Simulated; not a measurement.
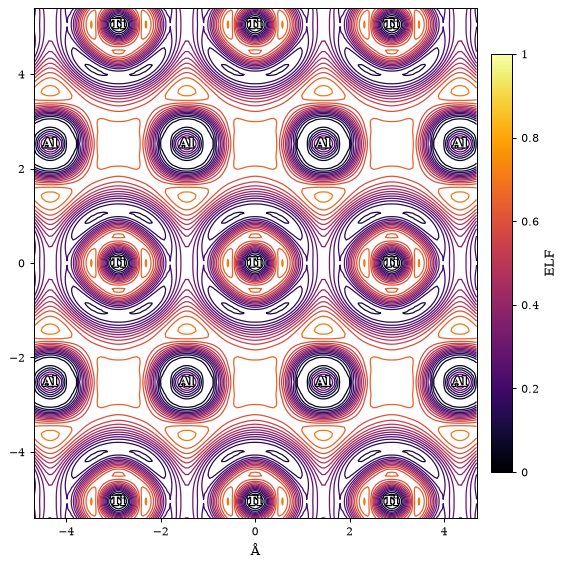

TiAl. Electron localisation function on the (101) plane of the conventional cell.

Space group P4/mmm; computed pressure about −6 GPa in this cell.

Computed with Kohn-Sham DFT of a periodic cell, PBE, built-in PAW.

In a PAW calculation such maps are meaningful between the atoms, not at the nuclei.

Input

```
crystal:
  lattice:
    - [2.8929474611, 0.0, 0.0]
    - [0.0, 2.8929474611, 0.0]
    - [0.0, 0.0, 4.1387104075]
  atoms:
    - { symbol: Ti, position: [0.0, 0.0, 0.0] }
    - { symbol: Al, position: [0.5, 0.5, 0.5] }
hamiltonian:
  xc: pbe
  pseudopotentials: { kind: paw }
kpoints:
  mp_grid: { grid: [9, 9, 7] }
scf:
  occupations: { method: fermi_dirac, width: 0.05 }
output:
  forces: true
  stress: true
  eigenvalues: true
  write_density: true
  write_potential: true
  elf: true
  volumetric_format: npy
```

Run with:

```sh
dft run input.yaml --threads 2 --pin off --max-ram 5120MiB --backend cpu --events-out ev --progress --plain --runs-dir out
```

Below, planes, directions and counts refer to the conventional cell (a = 2.89 Å, b = 2.89 Å, c = 4.14 Å, α = 90.00°, β = 90.00°, γ = 90.00°).

**Interpret the plot.**

The section cuts through Ti and Al sites.
Al–Al (2.89 Å): the ELF peaks at about 0.70 between the atoms.
Ti–Ti (2.89 Å): the ELF is about 0.30 at the midpoint.
Ti–Al (2.91 Å): the ELF is about 0.40 at the midpoint.
The features right at Ti lie inside the PAW spheres, where the map follows smoothed inner orbitals and isn't to be read closely.

The PBE single point behind this (2 atoms in its input) needed 1 s of wall time on 2 threads of Arm Neoverse V1, with a peak memory of 0.31 GiB. The host was shared with other jobs. The program was a development build.
